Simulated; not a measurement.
**A frame of Li+ PF6- in diethyl carbonate and 1,3-dioxolane from 400 K (106 atoms): where an added charge goes**

Aim: add and remove one electron in a frame of Li+ PF6- in diethyl carbonate and 1,3-dioxolane from 400 K (106 atoms), with atoms held and relaxed, and read trapping energy and localisation.

Method: Kohn-Sham DFT, PBE+D4, PAW (set soft_2), plane waves.

**1. The starting structure**

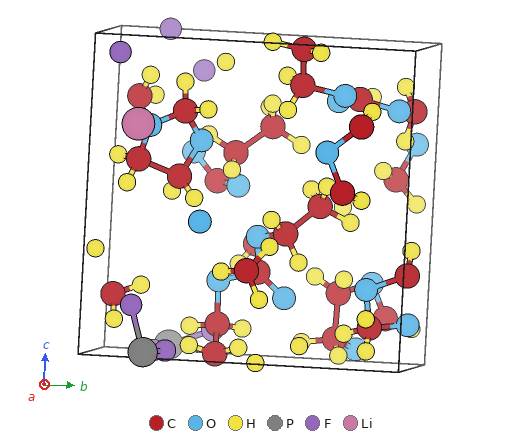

The cell as given, slightly off an axis (carbon red, oxygen blue, hydrogen yellow, phosphorus grey, fluorine purple, lithium pink). Bonds to atoms that aren't drawn are left out. Some periodic images of atoms are drawn too.

The cell holds 106 atoms: 27 C, 17 O, 54 H, 1 P, 6 F and 1 Li. Its edges and angles: a = 10.578 Å, b = 10.578 Å, c = 10.578 Å, α = 90.0°, β = 90.0°, γ = 90.0°. 3 diethyl carbonate, 4 1,3-dioxolane, 1 Li+, 1 PF6- placed at random, at 1.13 g/cm³; overlaps pushed apart, then 10 ps at 550 K with stiff harmonic cages for PF6 and BF4 with UFF radii; Joung-Cheatham ions (J. Phys. Chem. B 112, 9020 (2008)); MMFF94 bonds, angles, torsions, charges and radii (Halgren, J. Comput. Chem. 17, 490 (1996)) in harmonic and 12-6 forms; charges of ions scaled by 0.8. Snapshot after 30 ps at 400 K and fixed volume.

Limits known from the start: The network of contacts between molecules at the start is that of the classical potential that made the cell, and needn't be the one that DFT or experiment would give. Only the Γ point is sampled, in a cell whose shortest periodic width is 11 Å. The liquid is relaxed first, so the results are those of a frozen frame at zero temperature.

**2. Single point at the start**

A single point comes first, to see the forces before anything moves.

Contents of input.yaml:

```yaml
crystal:
  lattice:
    - [10.57806, 0.0, 0.0]
    - [0.0, 10.57806, 0.0]
    - [0.0, 0.0, 10.57806]
  atoms:
    - { symbol: C, position: [0.91783, 0.5034, 0.28672] }
    - { symbol: C, position: [0.03752, 0.45668, 0.34738] }
    - { symbol: O, position: [0.99616, 0.3563, 0.43304] }
    - { symbol: C, position: [0.0765, 0.32997, 0.53729] }
    - { symbol: O, position: [0.05807, 0.25118, 0.6234] }
    - { symbol: O, position: [0.17716, 0.40458, 0.52832] }
    - { symbol: C, position: [0.26497, 0.39857, 0.63254] }
    - { symbol: C, position: [0.24925, 0.508, 0.7199] }
    - { symbol: H, position: [0.93928, 0.5489, 0.19918] }
    - { symbol: H, position: [0.85641, 0.41966, 0.27783] }
    - { symbol: H, position: [0.88354, 0.56855, 0.36402] }
    - { symbol: H, position: [0.11268, 0.41392, 0.2847] }
    - { symbol: H, position: [0.08033, 0.54333, 0.39264] }
    - { symbol: H, position: [0.35545, 0.39599, 0.58212] }
    - { symbol: H, position: [0.25183, 0.30999, 0.68442] }
    - { symbol: H, position: [0.32154, 0.5091, 0.79303] }
    - { symbol: H, position: [0.25171, 0.60014, 0.66799] }
    - { symbol: H, position: [0.16152, 0.48772, 0.77815] }
    - { symbol: C, position: [0.56474, 0.69375, 0.48893] }
    - { symbol: C, position: [0.60763, 0.59463, 0.39891] }
    - { symbol: O, position: [0.51114, 0.50013, 0.38258] }
    - { symbol: C, position: [0.4578, 0.50252, 0.27146] }
    - { symbol: O, position: [0.46604, 0.58893, 0.19514] }
    - { symbol: O, position: [0.42569, 0.37815, 0.23776] }
    - { symbol: C, position: [0.38648, 0.37904, 0.10109] }
    - { symbol: C, position: [0.498, 0.38535, 0.01162] }
    - { symbol: H, position: [0.53548, 0.78866, 0.44285] }
    - { symbol: H, position: [0.48212, 0.65723, 0.53805] }
    - { symbol: H, position: [0.64441, 0.71834, 0.55392] }
    - { symbol: H, position: [0.63874, 0.64168, 0.31305] }
    - { symbol: H, position: [0.69257, 0.5549, 0.44229] }
    - { symbol: H, position: [0.31679, 0.45223, 0.08956] }
    - { symbol: H, position: [0.33717, 0.28952, 0.08975] }
    - { symbol: H, position: [0.55187, 0.30743, 0.03545] }
    - { symbol: H, position: [0.4744, 0.36856, 0.91864] }
    - { symbol: H, position: [0.55783, 0.46209, 0.03591] }
    - { symbol: C, position: [0.77422, 0.63426, 0.97966] }
    - { symbol: C, position: [0.69847, 0.63014, 0.86565] }
    - { symbol: O, position: [0.67886, 0.76232, 0.83979] }
    - { symbol: C, position: [0.55052, 0.79895, 0.82774] }
    - { symbol: O, position: [0.45937, 0.72558, 0.81606] }
    - { symbol: O, position: [0.53705, 0.92174, 0.79733] }
    - { symbol: C, position: [0.40936, 0.96012, 0.79522] }
    - { symbol: C, position: [0.41538, 0.10186, 0.79658] }
    - { symbol: H, position: [0.86095, 0.69467, 0.97433] }
    - { symbol: H, position: [0.72183, 0.66431, 0.05634] }
    - { symbol: H, position: [0.80864, 0.53795, 0.99863] }
    - { symbol: H, position: [0.75886, 0.59253, 0.78849] }
    - { symbol: H, position: [0.61004, 0.57384, 0.89035] }
    - { symbol: H, position: [0.3368, 0.92236, 0.86857] }
    - { symbol: H, position: [0.38849, 0.93341, 0.70104] }
    - { symbol: H, position: [0.48543, 0.13804, 0.86568] }
    - { symbol: H, position: [0.45175, 0.13159, 0.70491] }
    - { symbol: H, position: [0.31829, 0.14294, 0.80012] }
    - { symbol: C, position: [0.70847, 0.98819, 0.2926] }
    - { symbol: C, position: [0.65719, 0.07095, 0.18436] }
    - { symbol: O, position: [0.56078, 0.98613, 0.13553] }
    - { symbol: C, position: [0.62928, 0.87253, 0.12268] }
    - { symbol: O, position: [0.70132, 0.8617, 0.2419] }
    - { symbol: H, position: [0.8018, 0.02019, 0.32649] }
    - { symbol: H, position: [0.64219, 0.99158, 0.36908] }
    - { symbol: H, position: [0.614, 0.15323, 0.21632] }
    - { symbol: H, position: [0.72675, 0.08361, 0.10887] }
    - { symbol: H, position: [0.7023, 0.8712, 0.05129] }
    - { symbol: H, position: [0.57052, 0.78874, 0.09833] }
    - { symbol: C, position: [0.22042, 0.73294, 0.07064] }
    - { symbol: C, position: [0.23977, 0.73904, 0.21368] }
    - { symbol: O, position: [0.15451, 0.83545, 0.24693] }
    - { symbol: C, position: [0.08436, 0.87693, 0.13888] }
    - { symbol: O, position: [0.10456, 0.79076, 0.03911] }
    - { symbol: H, position: [0.30848, 0.75497, 0.02224] }
    - { symbol: H, position: [0.20767, 0.62955, 0.05485] }
    - { symbol: H, position: [0.19844, 0.65992, 0.26067] }
    - { symbol: H, position: [0.33081, 0.76122, 0.25932] }
    - { symbol: H, position: [0.11987, 0.96281, 0.11224] }
    - { symbol: H, position: [0.98566, 0.88829, 0.15872] }
    - { symbol: C, position: [0.08476, 0.88684, 0.57168] }
    - { symbol: C, position: [0.98288, 0.79446, 0.54597] }
    [... 22 atom lines left out ...]
    - { symbol: F, position: [0.97252, 0.15446, 0.16188] }
    - { symbol: F, position: [0.85401, 0.25825, 0.02296] }
    - { symbol: F, position: [0.04581, 0.33733, 0.07118] }
    - { symbol: F, position: [0.00598, 0.26531, 0.8753] }
    - { symbol: F, position: [0.14286, 0.16502, 0.00238] }
    - { symbol: Li, position: [0.97554, 0.14695, 0.72541] }
kpoints:
  mp_grid: { grid: [1, 1, 1] }
hamiltonian:
  xc: pbe
  dispersion: d4
scf:
  occupations: { method: fixed }
output:
  forces: true
```

Started as:

```bash
> dft run input.yaml --threads 4 --pin off --max-ram 8192MiB --backend cpu --events-out ev --progress --plain --runs-dir out
```

Numbers of over 12 decimals in the logs are rounded to 6 here.

The log of the run:

```text
[...]
Pseudopotentials: kind: paw
Pseudopotential: C, paw, valence charge 4, recommended cutoff 420 eV (normal), C.paw
Pseudopotential: O, paw, valence charge 6, recommended cutoff 420 eV (normal), O.paw
Pseudopotential: H, paw, valence charge 1, recommended cutoff 420 eV (normal), H.paw
Pseudopotential: P, paw, valence charge 5, recommended cutoff 420 eV (normal), P.paw
Pseudopotential: F, paw, valence charge 7, recommended cutoff 420 eV (normal), F.paw
Pseudopotential: Li, paw, valence charge 3, recommended cutoff 420 eV (normal), Li.paw
[... 5 lines on functional and potentials left out ...]
Crystal: 106 atoms, lattice volume = 1183.636 Å³
Basis set: ecut = 420 eV, 23031 PW (Γ), exchange–correlation on 144×144×144 points (8 copies of the dense FFT grid, shifted against one another)
Bands: 263, of which v1, the nominal top of the filled ones, is band 157 counted from 1 (156 counted from 0)
Symmetry: 1 space group operations
Space group: P1 (ITA 1), of the structure as read, at distance tolerance 1.1e-4 Å
k-points: 1
[... 13 lines on functional and potentials left out ...]
Initial density: superposition of atomic densities (neutral atoms: chi_scale 0, normalization atom), corrected by the library's trained network
Initial wavefunctions: pseudopotential atomic-orbital guess
[...]
SCF iter   1: F=—  HF=-23090.618618 eV  |F-HF|=—  |Δ(HF+E_count)|=         —  Δρ=6.43e-3  dr2=6.70e-1  ethr=1.77e-3  ⟨swp⟩=4.0  Hψ=915  notcnv=0  defer=104
preconditioner: auto → Resta (q_TF=auto, 2.187 Å⁻¹)  ε∞=2.3  [insulator: Δε(μ)=4.757 eV  Ē_g=16.036 eV  n_scr=202 (ndim 8)  ℏωp=18.5 eV  f_vac=0.298  ε∞_Penn≈2.3]
SCF iter   2: F=—  HF=-23090.458323 eV  |F-HF|=—  |Δ(HF+E_count)|=   1.60e-1  Δρ=3.33e-3  dr2=1.35e-1  ethr=2.13e-4  ⟨swp⟩=4.0  Hψ=452  notcnv=0  defer=104
SCF iter   3: F=—  HF=-23090.439510 eV  |F-HF|=—  |Δ(HF+E_count)|=   1.88e-2  Δρ=1.57e-3  dr2=4.14e-2  ethr=4.30e-5  ⟨swp⟩=3.0  Hψ=305  notcnv=0  defer=43
automatic band count: iteration 3 solves 202 bands in place of 263: the levels show a gap, and the empty bands left out lie too high to hold charge; the band table lists the bands solved (type scf.n_extra_bands for more)
SCF iter   4: F=—  HF=-23090.433293 eV  |F-HF|=—  |Δ(HF+E_count)|=   6.22e-3  Δρ=7.12e-4  dr2=7.25e-3  ethr=1.32e-5  ⟨swp⟩=3.0  Hψ=319  notcnv=0  defer=43
SCF iter   5: F=—  HF=-23090.432448 eV  |F-HF|=—  |Δ(HF+E_count)|=   8.44e-4  Δρ=3.46e-4  dr2=1.48e-3  ethr=2.31e-6  ⟨swp⟩=3.0  Hψ=375  notcnv=0  defer=43
[...]
SCF iter  10: F=—  HF=-23090.433368 eV  |F-HF|=—  |Δ(HF+E_count)|=   2.71e-7  Δρ=3.13e-6  dr2=1.27e-7  ethr=2.12e-10  ⟨swp⟩=3.0  Hψ=305  notcnv=0  defer=43
SCF iter  11: F=-23090.433368 eV  HF=-23090.433368 eV  |F-HF|=1.61e-8  |Δ(HF+E_count)|=   4.31e-8  Δρ=1.37e-6  dr2=2.55e-8  ethr=3.18e-11  ⟨swp⟩=5.0  Hψ=663  notcnv=0
SCF 1 converged in 11 iterations: F = -23090.433368 eV  dr2 = 2.55e-8
[...]
SCF converged after 11 iterations
Free energy (F): -23090.433368 eV
Harris-Foulkes:  -23090.433368 eV  (|F-HF|=1.61e-8)
Internal energy: -23090.433368 eV  (E = F + TS)
E sigma→0 (E₀):  -23090.433368 eV
Fermi energy:    -0.528377 eV
--- Per-component energies (eV) ---
[...]
Σ components = -23090.433368   (vs F -23090.433368, Δ=0.00e0)
--- Forces (eV/Å), atoms counted from 1 ---
  atom   1  C     -0.09455317    -0.58261867     1.90496313
  atom   2  C      1.39021662     0.24401541    -0.62237005
  atom   3  O      1.25867226    -0.72305444     2.77661952
  atom   4  C     -0.76609428     0.28314444    -0.93286193
[...]
atom 106  Li     0.38562425    -0.37353577     0.68383984
  max |Σ_I F_I| component: 1.02e-4 eV/Å
```

The job ended after 11 s (4 threads of Arm Neoverse V1, shared host; peak memory 1.2 GiB; 38 s of CPU time).

The column dr2 measures how far the density is from self-consistency, as an energy; F and HF (Harris–Foulkes) agree once it is small.

The r.m.s. force at the start is 1.0 eV/Å.

**3. Relaxation**

The atoms are relaxed in the fixed cell, aiming at the force tolerance of the input.

Contents of input.yaml:

```yaml
crystal:
  lattice:
    - [10.57806, 0.0, 0.0]
    - [0.0, 10.57806, 0.0]
    - [0.0, 0.0, 10.57806]
  atoms:
    [... the 106 atom lines of step 2 ...]
kpoints:
  mp_grid: { grid: [1, 1, 1] }
hamiltonian:
  xc: pbe
  dispersion: d4
scf:
  occupations: { method: fixed }
output:
  forces: true
relax:
  f_tol: 0.06
  max_steps: 150
```

The log of the run:

```text
[...]
Crystal: 106 atoms, lattice volume = 1183.636 Å³
Basis set: ecut = 420 eV, 23031 PW (Γ), exchange–correlation on 144×144×144 points (8 copies of the dense FFT grid, shifted against one another)
Bands: 263, of which v1, the nominal top of the filled ones, is band 157 counted from 1 (156 counted from 0)
Symmetry: 1 space group operations
[...]
k-points: 1
[...]
SCF iter   1: F=—  HF=-23090.618618 eV  |F-HF|=—  |Δ(HF+E_count)|=         —  Δρ=6.43e-3  dr2=6.70e-1  ethr=1.77e-3  ⟨swp⟩=4.0  Hψ=915  notcnv=0  defer=104
[...]
SCF iter   7: F=-23090.433360 eV  HF=-23090.433376 eV  |F-HF|=1.62e-5  |Δ(HF+E_count)|=   4.05e-5  Δρ=4.29e-5  dr2=2.15e-5  ethr=2.87e-8  ⟨swp⟩=3.0  Hψ=702  notcnv=0
SCF 1 converged in 7 iterations: F = -23090.433360 eV  dr2 = 2.15e-5
[...]
relax step   1: F+E_penalty+E_count = -23090.43336026 eV  Δ(F+E_penalty+E_count) = +0.000e0 eV  max|allowed force component| = 3.703e0 eV/Å  Δτ_max = 0.0000 Å  (7 SCF iters, dr2 threshold 9.00e-5 eV, accepted)
[... from here on, the SCF cycles and remarks between the steps are left out ...]
relax step   2: F+E_penalty+E_count = -23094.98426956 eV  Δ(F+E_penalty+E_count) = -4.551e0 eV  max|allowed force component| = 2.492e0 eV/Å  Δτ_max = 0.1946 Å  (7 SCF iters, dr2 threshold 1.00e-4 eV, accepted)
relax step   3: F+E_penalty+E_count = -23096.10510797 eV  Δ(F+E_penalty+E_count) = -1.121e0 eV  max|allowed force component| = 1.966e0 eV/Å  Δτ_max = 0.1922 Å  (7 SCF iters, dr2 threshold 1.00e-4 eV, accepted)
relax step   4: F+E_penalty+E_count = -23096.56043190 eV  Δ(F+E_penalty+E_count) = -4.553e-1 eV  max|allowed force component| = 9.926e-1 eV/Å  Δτ_max = 0.1985 Å  (7 SCF iters, dr2 threshold 1.00e-4 eV, accepted)
relax step   5: F+E_penalty+E_count = -23096.78638120 eV  Δ(F+E_penalty+E_count) = -2.259e-1 eV  max|allowed force component| = 5.834e-1 eV/Å  Δτ_max = 0.1919 Å  (6 SCF iters, dr2 threshold 1.00e-4 eV, accepted)
relax step   6: F+E_penalty+E_count = -23096.89098639 eV  Δ(F+E_penalty+E_count) = -1.046e-1 eV  max|allowed force component| = 3.337e-1 eV/Å  Δτ_max = 0.1942 Å  (6 SCF iters, dr2 threshold 8.68e-5 eV, accepted)
relax step   7: F+E_penalty+E_count = -23096.95877221 eV  Δ(F+E_penalty+E_count) = -6.779e-2 eV  max|allowed force component| = 3.168e-1 eV/Å  Δτ_max = 0.1948 Å  (7 SCF iters, dr2 threshold 3.65e-5 eV, accepted)
relax step   8: F+E_penalty+E_count = -23097.01449041 eV  Δ(F+E_penalty+E_count) = -5.572e-2 eV  max|allowed force component| = 2.972e-1 eV/Å  Δτ_max = 0.1948 Å  (7 SCF iters, dr2 threshold 3.28e-5 eV, accepted)
relax step   9: F+E_penalty+E_count = -23097.05065111 eV  Δ(F+E_penalty+E_count) = -3.616e-2 eV  max|allowed force component| = 3.835e-1 eV/Å  Δτ_max = 0.1928 Å  (6 SCF iters, dr2 threshold 7.77e-5 eV, accepted)
relax step  10: F+E_penalty+E_count = -23097.08779030 eV  Δ(F+E_penalty+E_count) = -3.714e-2 eV  max|allowed force component| = 3.084e-1 eV/Å  Δτ_max = 0.1948 Å  (6 SCF iters, dr2 threshold 1.00e-4 eV, accepted)
relax step  11: F+E_penalty+E_count = -23097.11524706 eV  Δ(F+E_penalty+E_count) = -2.746e-2 eV  max|allowed force component| = 2.601e-1 eV/Å  Δτ_max = 0.0906 Å  (6 SCF iters, dr2 threshold 6.15e-5 eV, accepted)
relax step  12: F+E_penalty+E_count = -23097.14781768 eV  Δ(F+E_penalty+E_count) = -3.257e-2 eV  max|allowed force component| = 3.141e-1 eV/Å  Δτ_max = 0.1911 Å  (7 SCF iters, dr2 threshold 4.38e-5 eV, accepted)
relax step  13: F+E_penalty+E_count = -23097.16561352 eV  Δ(F+E_penalty+E_count) = -1.780e-2 eV  max|allowed force component| = 2.172e-1 eV/Å  Δτ_max = 0.0786 Å  (6 SCF iters, dr2 threshold 7.02e-5 eV, accepted)
relax step  14: F+E_penalty+E_count = -23097.18265862 eV  Δ(F+E_penalty+E_count) = -1.705e-2 eV  max|allowed force component| = 1.307e-1 eV/Å  Δτ_max = 0.0936 Å  (7 SCF iters, dr2 threshold 2.25e-5 eV, accepted)
relax step  15: F+E_penalty+E_count = -23097.19189094 eV  Δ(F+E_penalty+E_count) = -9.232e-3 eV  max|allowed force component| = 9.954e-2 eV/Å  Δτ_max = 0.1033 Å  (7 SCF iters, dr2 threshold 6.18e-6 eV, accepted)
relax step  16: F+E_penalty+E_count = -23097.19552924 eV  Δ(F+E_penalty+E_count) = -3.638e-3 eV  max|allowed force component| = 2.244e-1 eV/Å  Δτ_max = 0.0852 Å  (9 SCF iters, accepted)
relax step  17: F+E_penalty+E_count = -23097.20041010 eV  Δ(F+E_penalty+E_count) = -4.881e-3 eV  max|allowed force component| = 7.768e-2 eV/Å  Δτ_max = 0.0474 Å  (5 SCF iters, dr2 threshold 2.92e-5 eV, accepted)
relax step  18: F+E_penalty+E_count = -23097.20391228 eV  Δ(F+E_penalty+E_count) = -3.502e-3 eV  max|allowed force component| = 8.702e-2 eV/Å  Δτ_max = 0.0449 Å  (9 SCF iters, accepted)
relax step  19: F+E_penalty+E_count = -23097.20894351 eV  Δ(F+E_penalty+E_count) = -5.031e-3 eV  max|allowed force component| = 1.022e-1 eV/Å  Δτ_max = 0.1217 Å  (9 SCF iters, accepted)
relax step  20: F+E_penalty+E_count = -23097.21189580 eV  Δ(F+E_penalty+E_count) = -2.952e-3 eV  max|allowed force component| = 1.067e-1 eV/Å  Δτ_max = 0.0922 Å  (6 SCF iters, dr2 threshold 1.04e-5 eV, accepted)
relax step  21: F+E_penalty+E_count = -23097.21519799 eV  Δ(F+E_penalty+E_count) = -3.302e-3 eV  max|allowed force component| = 1.080e-1 eV/Å  Δτ_max = 0.0873 Å  (6 SCF iters, dr2 threshold 1.14e-5 eV, accepted)
relax step  22: F+E_penalty+E_count = -23097.21926770 eV  Δ(F+E_penalty+E_count) = -4.070e-3 eV  max|allowed force component| = 1.015e-1 eV/Å  Δτ_max = 0.1415 Å  (7 SCF iters, dr2 threshold 1.17e-5 eV, accepted)
relax step  23: F+E_penalty+E_count = -23097.22138902 eV  Δ(F+E_penalty+E_count) = -2.121e-3 eV  max|allowed force component| = 1.630e-1 eV/Å  Δτ_max = 0.1452 Å  (7 SCF iters, dr2 threshold 9.08e-6 eV, accepted)
relax step  24: F+E_penalty+E_count = -23097.22261900 eV  Δ(F+E_penalty+E_count) = -1.230e-3 eV  max|allowed force component| = 2.650e-1 eV/Å  Δτ_max = 0.1213 Å  (5 SCF iters, dr2 threshold 2.34e-5 eV, accepted)
relax step  25: F+E_penalty+E_count = -23097.22755689 eV  Δ(F+E_penalty+E_count) = -4.938e-3 eV  max|allowed force component| = 1.652e-1 eV/Å  Δτ_max = 0.0365 Å  (5 SCF iters, dr2 threshold 7.02e-5 eV, accepted)
relax step  26: F+E_penalty+E_count = -23097.23053370 eV  Δ(F+E_penalty+E_count) = -2.977e-3 eV  max|allowed force component| = 6.508e-2 eV/Å  Δτ_max = 0.0472 Å  (6 SCF iters, dr2 threshold 1.06e-5 eV, accepted)
relax step  27: F+E_penalty+E_count = -23097.23362409 eV  Δ(F+E_penalty+E_count) = -3.090e-3 eV  max|allowed force component| = 3.873e-2 eV/Å  Δτ_max = 0.0981 Å  (8 SCF iters, accepted)
relax step  28: F+E_penalty+E_count = -23097.23589674 eV  Δ(F+E_penalty+E_count) = -2.273e-3 eV  max|allowed force component| = 1.730e-1 eV/Å  Δτ_max = 0.1963 Å  (9 SCF iters, accepted)
relax step  29: F+E_penalty+E_count = -23097.23789149 eV  Δ(F+E_penalty+E_count) = -1.995e-3 eV  max|allowed force component| = 7.027e-2 eV/Å  Δτ_max = 0.0207 Å  (5 SCF iters, dr2 threshold 1.06e-5 eV, accepted)
relax step  30: F+E_penalty+E_count = -23097.23928340 eV  Δ(F+E_penalty+E_count) = -1.392e-3 eV  max|allowed force component| = 1.545e-2 eV/Å  Δτ_max = 0.0634 Å  (8 SCF iters, accepted)
relax step  31: F+E_penalty+E_count = -23097.23969858 eV  Δ(F+E_penalty+E_count) = -4.152e-4 eV  max|allowed force component| = 9.810e-2 eV/Å  Δτ_max = 0.1290 Å  (9 SCF iters, accepted)
relax step  32: F+E_penalty+E_count = -23097.24048962 eV  Δ(F+E_penalty+E_count) = -7.910e-4 eV  max|allowed force component| = 5.770e-2 eV/Å  Δτ_max = 0.0134 Å  (7 SCF iters, accepted)
SCF converged after 7 iterations
Free energy (F): -23097.240490 eV
[...]
Internal energy: -23097.240490 eV  (E = F + TS)
E sigma→0 (E₀):  -23097.240490 eV
Fermi energy:    -0.827746 eV
[...]
Σ components = -23097.240490   (vs F -23097.240490, Δ=0.00e0)
--- Forces (eV/Å), atoms counted from 1 ---
  atom   1  C      0.00010519    -0.00203814     0.00210642
  atom   2  C     -0.00250473    -0.00240563    -0.00082050
  atom   3  O      0.00512194     0.00302688     0.00309384
  atom   4  C     -0.00328027    -0.00850608    -0.00755986
[...]
atom 106  Li    -0.00603590    -0.00004188     0.00391665
  max |Σ_I F_I| component: 2.03e-4 eV/Å
--- Relaxed structure (32 steps of the walk, 32 accepted, 0 SCFs on fresh bases) ---
  F+E_penalty+E_count = -23097.24048962 eV   max|allowed force component| = 5.770e-2 eV/Å
  atoms:
    - { symbol: C, position: [0.882116, 0.478671, 0.287803] }
    - { symbol: C, position: [0.00921318, 0.462211, 0.350015] }
    - { symbol: O, position: [0.996082, 0.362639, 0.446290] }
    - { symbol: C, position: [0.093472, 0.335912, 0.521028] }
[...]
- { symbol: Li, position: [1.004435, 0.157270, 0.730082] }
```

Wall time 4 min (4 threads); peak memory 1.2 GiB; 15 min of CPU time.

The relaxation converged after 32 steps, 6.81 eV below its start, with a largest force component of 0.058 eV/Å.

(Part 1 of 4 ends here.)

[Logs are printed without paths, hosts, clocks, repeated set-up lines and the standing remarks that a program may print on its own settings, such as how far it seeks lower states.]

[Hosts, paths, dates, database ids (printed as entryN), source tags and the programs' standing remarks are cut or masked in the printed files.]

[The MMFF94 radii named for the starting cell were scaled by 0.96; in molecules described by MMFF94, hydrogen bound to N, O or S took a small fixed 12-6 site in their place.]
